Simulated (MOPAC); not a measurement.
# C4H6 (Bicyclo[1.1.0]butane) at PM6

Aim: the adiabatic ionisation energy of C4H6 (Bicyclo[1.1.0]butane) at PM6, from 2 runs. 

The results are computed with MOPAC 23.2.5.

3 further runs of the same task are left out: 1 that didn't finish, 2 set aside as unsound or not needed.

**The experiment to reproduce.**

From NIST CCCBDB, for the gas: dipole moment 0.68 D.

The results are compared with them further down.

### Step 1. The system as given

C4H6: 10 atoms, total charge 0, spin state singlet. SMILES: `C1C2CC12`. All atoms were displaced at random from a relaxed shape. The run starts from this shape.

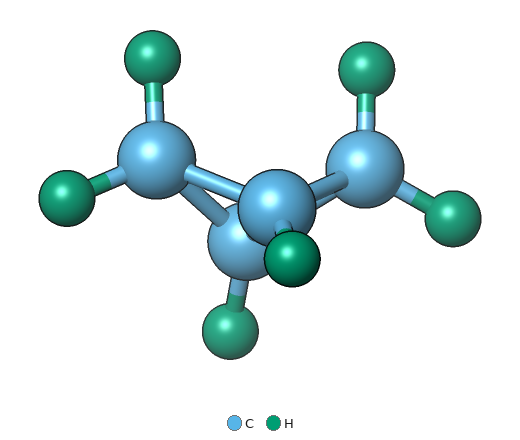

The structure, seen from a chosen angle (carbon blue, hydrogen teal).

### Step 2. A structure relaxation at PM6

run.mop reads:

```
PM6 DISP GNORM=0.01 MULLIK BONDS CYCLES=300 AUX(PRECISION=6) THREADS=1
Bicyclo[1.1.0]butane
C1C2CC12
C     -0.493459     0.922588    -0.511414
C     -0.470506    -0.559075    -0.366656
C      0.231756    -0.621908     0.943943
C      0.783692     0.208848    -0.191151
H     -0.599014     1.315779    -1.499111
H     -0.963982     1.488018     0.276802
H     -0.763889    -1.367943    -1.040789
H     -0.221537    -0.087213     1.789790
H      0.753455    -1.519553     1.228855
H      1.753466     0.228010    -0.642328
```

Command:

```bash
mopac run.mop
```

run.out:

```text
MOPAC v23.2.5
PM6 CALCULATION RESULTS
[...]
 *  GNORM      - EXIT WHEN GRADIENT NORM DROPS BELOW 0.010
[...]
           Empirical Formula: C4 H6  =    10 atoms
      MOLECULAR POINT GROUP   :   C2v
[...]
 CYCLE:     1 TIME:   0.008 TIME LEFT:  2.00D  GRAD.:   101.559 HEAT:  63.56437
[...]
 CYCLE:    29 TIME:   0.000 TIME LEFT:  2.00D  GRAD.:     0.010 HEAT:  59.50983
[...]
     SCF FIELD WAS ACHIEVED
[...]
                              SUM =         59.50983 KCAL/MOL = FINAL HEAT OF FORMATION
          TOTAL ENERGY            =       -568.90558 EV
          ELECTRONIC ENERGY       =      -2028.56404 EV
          CORE-CORE REPULSION     =       1459.65845 EV
          COSMO AREA              =         98.90 SQUARE ANGSTROMS
          COSMO VOLUME            =         83.72 CUBIC ANGSTROMS
          GRADIENT NORM           =          0.00960          =       0.00303 PER ATOM
          IONIZATION POTENTIAL    =         10.074701 EV
          HOMO LUMO ENERGIES (EV) =        -10.075  1.813
          NO. OF FILLED LEVELS    =         11
          MOLECULAR WEIGHT        =         54.0914         POINT GROUP:  C2v
[...]
                             CARTESIAN COORDINATES
   1    C       -0.498131054     0.935016729    -0.539097183
   2    C       -0.473736210    -0.579493148    -0.378395527
   3    C        0.250036713    -0.638639130     0.960598013
   4    C        0.792690558     0.209290549    -0.182467692
   5    H       -0.601574558     1.349483226    -1.539802503
   6    H       -1.001756853     1.561085373     0.194357149
   7    H       -0.876216126    -1.349326645    -0.985386370
   8    H       -0.179399255    -0.168499012     1.842703640
   9    H        0.777967386    -1.552370466     1.225711907
  10    H        1.772587425     0.300535126    -0.575744389
           Empirical Formula: C4 H6  =    10 atoms
[...]
              NET ATOMIC CHARGES AND DIPOLE CONTRIBUTIONS
  ATOM NO.   TYPE          CHARGE      No. of ELECS.   s-Pop       p-Pop
    1          C          -0.287738        4.2877     1.08913     3.19861
    2          C          -0.189427        4.1894     1.08751     3.10191
    3          C          -0.287717        4.2877     1.08913     3.19858
    4          C          -0.189317        4.1893     1.08751     3.10181
    5          H           0.150312        0.8497     0.84969
    6          H           0.155386        0.8446     0.84461
    7          H           0.171398        0.8286     0.82860
    8          H           0.155383        0.8446     0.84462
    9          H           0.150317        0.8497     0.84968
   10          H           0.171403        0.8286     0.82860
 DIPOLE           X         Y         Z       TOTAL
 POINT-CHG.     0.037    -0.043    -0.064     0.086
 HYBRID         0.105    -0.124    -0.182     0.244
 SUM            0.142    -0.167    -0.246     0.329
[...]
 * JOB ENDED NORMALLY *
[...]
```

It took 0.1 s on 1 thread of AMD EPYC 9R14 (Zen 4), shared host.

Steps, from the record of the run:

```tsv
step	energy from the first frame kept (eV)	largest force (eV/Å)
0	0.0000	3.1286
2	-0.1056	0.9806
4	-0.1319	1.0723
6	-0.1581	0.2661
8	-0.1677	0.3423
10	-0.1737	0.1368
12	-0.1752	0.0438
14	-0.1755	0.0448
16	-0.1757	0.0184
18	-0.1758	0.0123
20	-0.1758	0.0037
22	-0.1758	0.0017
24	-0.1758	0.0007
26	-0.1758	0.0003
28	-0.1758	0.0002
```

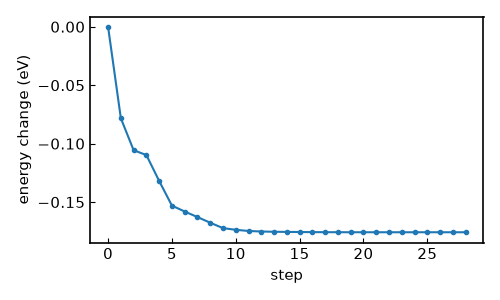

Energy along the run.

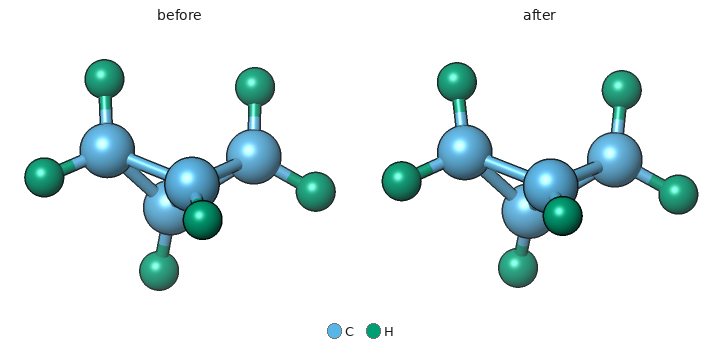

Before and after, at one scale.

After the run. Bond lengths: C1–C2 1.523 Å, C2–C3 1.523 Å, C1–C4 1.523 Å, C2–C4 1.505 Å, C3–C4 1.523 Å, C1–H5 1.088 Å, C1–H6 1.088 Å, C2–H7 1.060 Å, C3–H8 1.088 Å, C3–H9 1.088 Å, C4–H10 1.060 Å. Some angles: C1–C2–C3 98.0°, C1–C2–C4 60.4°, C3–C2–C4 60.4°, C2–C1–C4 59.2°, C2–C3–C4 59.2°, C1–C4–C2 60.4°, C1–C4–C3 98.0°, C2–C4–C3 60.4°, C1–C2–H7 131.0°, C3–C2–H7 131.0°.

### Step 3. The doublet cation: a geometry optimisation at PM6

run.mop reads:

```
PM6 DOUBLET UHF GNORM=0.05 CYCLES=300 CHARGE=1 DISP AUX(PRECISION=6) T=10M THREADS=1
C4H6

C     -0.498131 1     0.935017 1    -0.539097 1
C     -0.473736 1    -0.579493 1    -0.378396 1
C      0.250037 1    -0.638639 1     0.960598 1
C      0.792691 1     0.209291 1    -0.182468 1
H     -0.601575 1     1.349483 1    -1.539803 1
H     -1.001757 1     1.561085 1     0.194357 1
H     -0.876216 1    -1.349327 1    -0.985386 1
H     -0.179399 1    -0.168499 1     1.842704 1
H      0.777967 1    -1.552370 1     1.225712 1
H      1.772587 1     0.300535 1    -0.575744 1
```

Command:

```bash
mopac run.mop
```

run.out:

```text
MOPAC v23.2.5
PM6 CALCULATION RESULTS
[...]
 *  GNORM      - EXIT WHEN GRADIENT NORM DROPS BELOW 0.050
[...]
           Empirical Formula: C4 H6  =    10 atoms
      MOLECULAR POINT GROUP   :   C2v
[...]
 CYCLE:     1 TIME:   0.000 TIME LEFT: 10.00M  GRAD.:   169.610 HEAT:  283.0025
[...]
 CYCLE:    57 TIME:   0.000 TIME LEFT: 10.00M  GRAD.:     0.044 HEAT:  251.0666
[...]
     SCF FIELD WAS ACHIEVED
[...]
                              SUM =        251.06659 KCAL/MOL = FINAL HEAT OF FORMATION
          TOTAL ENERGY            =       -560.59890 EV
          ELECTRONIC ENERGY       =      -1993.52484 EV
          CORE-CORE REPULSION     =       1432.92594 EV
          COSMO AREA              =         98.16 SQUARE ANGSTROMS
          COSMO VOLUME            =         82.66 CUBIC ANGSTROMS
          GRADIENT NORM           =          0.04424          =       0.01399 PER ATOM
          IONIZATION POTENTIAL    =         14.626379 EV
          ALPHA SOMO LUMO (EV)    =        -14.626 -7.681
          BETA  SOMO LUMO (EV)    =        -18.335 -6.942
          NO. OF ALPHA ELECTRONS  =         11
          NO. OF BETA  ELECTRONS  =         10
          MOLECULAR WEIGHT        =         54.0914         POINT GROUP:  D2h
[...]
                             CARTESIAN COORDINATES
   1    C       -0.346934917     0.717569518    -0.710520414
   2    C       -0.856527290    -0.539350338    -0.145452058
   3    C        0.345320442    -0.738519350     0.676062963
   4    C        0.887247862     0.538220283     0.115623902
   5    H       -0.212750225     0.784859008    -1.826028834
   6    H       -0.943956392     1.657200932    -0.544784267
   7    H       -1.768765475    -1.103142176    -0.282088888
   8    H        0.223581280    -0.797977494     1.793393050
   9    H        0.954415578    -1.670710444     0.512270218
  10    H        1.783223505     1.092052363     0.249905550
           Empirical Formula: C4 H6  =    10 atoms
[...]
              NET ATOMIC CHARGES AND DIPOLE CONTRIBUTIONS
  ATOM NO.   TYPE          CHARGE      No. of ELECS.   s-Pop       p-Pop
    1          C          -0.463370        4.4634     1.10969     3.35368
    2          C           0.403308        3.5967     1.20153     2.39516
    3          C          -0.463349        4.4633     1.10969     3.35366
    4          C           0.007226        3.9928     1.15235     2.84042
    5          H           0.282736        0.7173     0.71726
    6          H           0.282728        0.7173     0.71727
    7          H           0.184719        0.8153     0.81528
    8          H           0.282725        0.7173     0.71727
    9          H           0.282707        0.7173     0.71729
   10          H           0.200569        0.7994     0.79943
 DIPOLE           X         Y         Z       TOTAL
 POINT-CHG.    -1.482    -0.915    -0.222     1.756
 HYBRID        -0.195    -0.121    -0.029     0.231
 SUM           -1.677    -1.036    -0.251     1.987
[...]
                    (S**2)  =    0.761897
[...]
 * JOB ENDED NORMALLY *
[...]
```

Wall time 0.18 s (1 thread of AMD EPYC 9R14 (Zen 4), shared host).

The path in brief:

```tsv
step	energy from the first frame kept (eV)	largest force (eV/Å)
0	0.0000	4.5345
3	-0.7385	1.6074
6	-0.8757	0.3799
9	-0.9647	0.3567
12	-1.0042	0.2423
15	-1.0109	0.0655
18	-1.0118	0.0320
21	-1.0125	0.0287
24	-1.0276	0.2638
27	-1.0502	0.1498
30	-1.0870	0.7614
33	-1.1036	0.3555
36	-1.1297	0.5195
39	-1.2245	1.8700
42	-1.2992	0.2784
45	-1.3790	0.2619
48	-1.3845	0.0457
51	-1.3849	0.0166
54	-1.3849	0.0021
56	-1.3849	0.0009
```

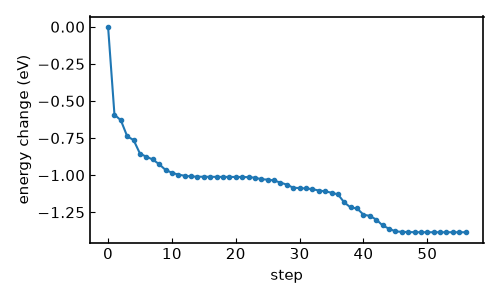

Energy along the run.

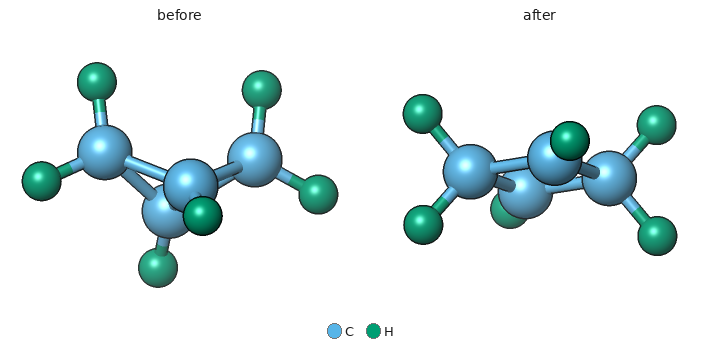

Before and after, at one scale.

After the run. Bond lengths: C1–C2 1.469 Å, C2–C3 1.469 Å, C1–C4 1.496 Å, C3–C4 1.496 Å, C1–H5 1.126 Å, C1–H6 1.126 Å, C2–H7 1.081 Å, C3–H8 1.126 Å, C3–H9 1.126 Å, C4–H10 1.062 Å. Some angles: C1–C2–C3 92.7°, C2–C1–C4 88.3°, C2–C3–C4 88.3°, C1–C4–C3 90.6°, C1–C2–H7 133.6°, C3–C2–H7 133.6°, C2–C1–H5 118.3°, C2–C1–H6 118.3°, C4–C1–H5 117.1°, C4–C1–H6 117.2°.

### Step 4. What came out

At PM6:

| quantity | value |
| --- | --- |
| run 1, PM6: total energy at the end | -20.90689 Eh |
| run 1, PM6: dipole moment | 0.33 D |
| run 1, PM6: HOMO energy | -10.07 eV |
| run 1, PM6: LUMO energy | 1.81 eV |
| run 1, PM6: HOMO–LUMO gap | 11.89 eV |
| run 1, PM6: heat of formation | 59.5 kcal/mol |
| doublet cation: total energy at the end | -20.60163 Eh |
| doublet cation: HOMO energy (over α and β) | -14.63 eV |
| doublet cation: LUMO energy (over α and β) | -7.68 eV |
| doublet cation: heat of formation | 251.1 kcal/mol |
| doublet cation: ⟨S²⟩ | 0.762 |
| adiabatic ionisation energy (to the doublet cation, no zero-point term) | 8.307 eV |

In words: The adiabatic ionisation energy (to the doublet cation, no zero-point term) is 8.31 eV (801 kJ/mol). The second species lost a bond as it relaxed, so this leads to another structure. The optimisation (run 1, PM6) took 28 steps and changed the energy by -0.176 eV. Mulliken charges (run 1, PM6) run from -0.38 on C1 to +0.23 on H7. The measured dipole moment is 0.68 D (NIST CCCBDB); the computed value is 0.35 D (52 %) too low. The optimisation (doublet cation) took 56 steps and changed the energy by -1.385 eV.
